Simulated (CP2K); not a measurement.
System: GaN, space group Fm-3m (No. 225).

The given structure:
```
Ga N
1.0
     3.01968    0.00000    0.00000
     1.50984    2.61512    0.00000
     1.50984    0.87171    2.46556
Ga N
1 1
Direct
  0.00000 0.00000 0.00000
  0.50000 0.50000 0.50000
```

Calculation (CP2K 2026.2): DFT in Gaussian orbitals with a plane-wave density, no spin polarisation; energies at scaled volumes of the given cell, shape and fractions fixed, counted from the fit's minimum, third-order Birch-Murnaghan fit. Level: r2SCAN.

k mesh 11×11×11; occupations Fermi–Dirac; smearing width 0.05 eV; potentials GTH SCAN with UZH TZVP basis; density cutoff 9184 eV; program settings ngrids 4, basis sets Ga TZVP-MOLOPT-SCAN-GTH-q13, basis sets N TZVP-MOLOPT-SCAN-GTH-q5, cutoff ry 675 Ry, rel cutoff ry 60 Ry.

What does the calculation give for the energy and pressure against volume? The volume takes the values 9.35, 9.54, 9.73, 9.93, 10.12 Å³/atom.

A third-order Birch–Murnaghan fit gives V0 = 9.48 Å³/atom, B0 = 242 GPa and B′ = 5.0. The energy is 1.46 meV/atom at volume 9.35 Å³/atom and 29.16 meV/atom at 10.12 Å³/atom; the lowest computed point is at volume 9.54 Å³/atom (0.30 meV/atom), and no other minimum shows among the points. The pressure falls from 3.54 GPa at volume 9.35 Å³/atom to −13.55 GPa at 10.12 Å³/atom, and changes sign near 9.48 Å³/atom.

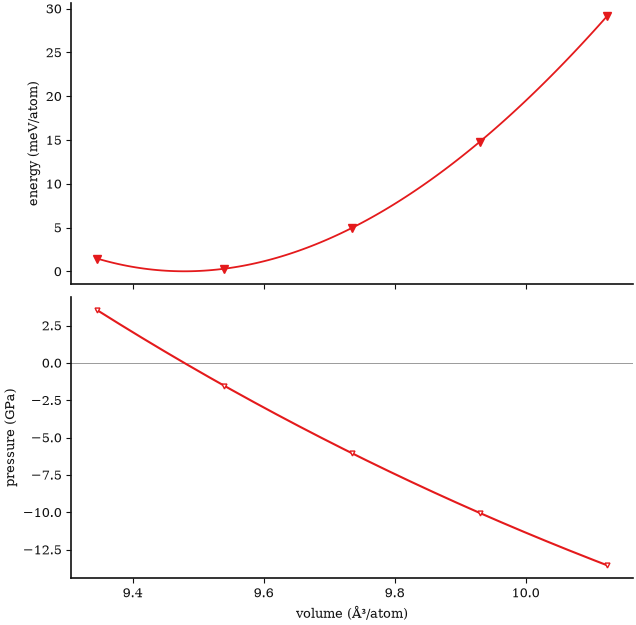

A run of the r2SCAN equation of state behind this (2 atoms in its input) needed 43 min of wall time on one thread of Arm Neoverse V1. The host was shared, so the time is rough.
